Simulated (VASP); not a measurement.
# LaP: electron bands, by element

LaP in the cubic space group Fm3̄m, with a = 5.860 Å. Computed with PBEsol in VASP (11 × 11 × 11 k-points). The size of the dots shows how much of each state lies on each element, as shares of the weight projected on atoms.

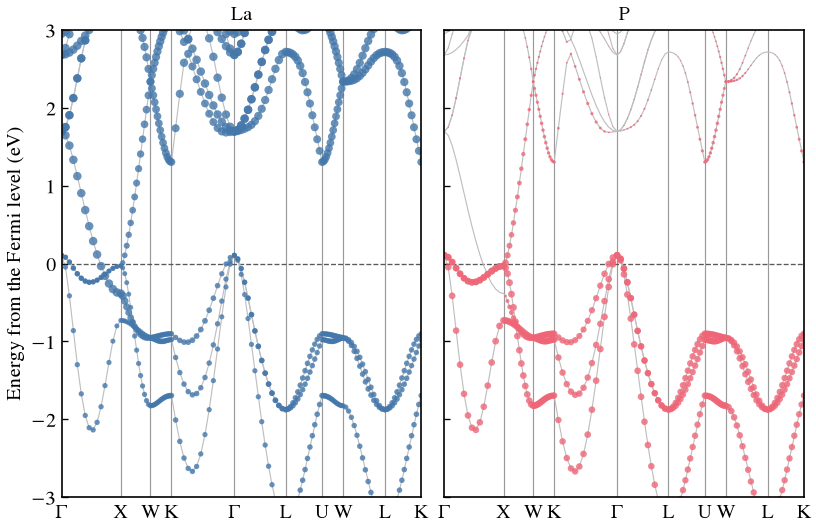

Within 0.3 eV of the Fermi level the states on these lines have 58 % of their weight on P and 42 % on La.

The run (VASP, SCF and bands, PBEsol, LaP, 2 atoms, k-mesh 11×11×11, cutoff 400 eV) took 26 s on 2 MPI ranks of Intel Xeon 6975P-C (Granite Rapids), shared host.
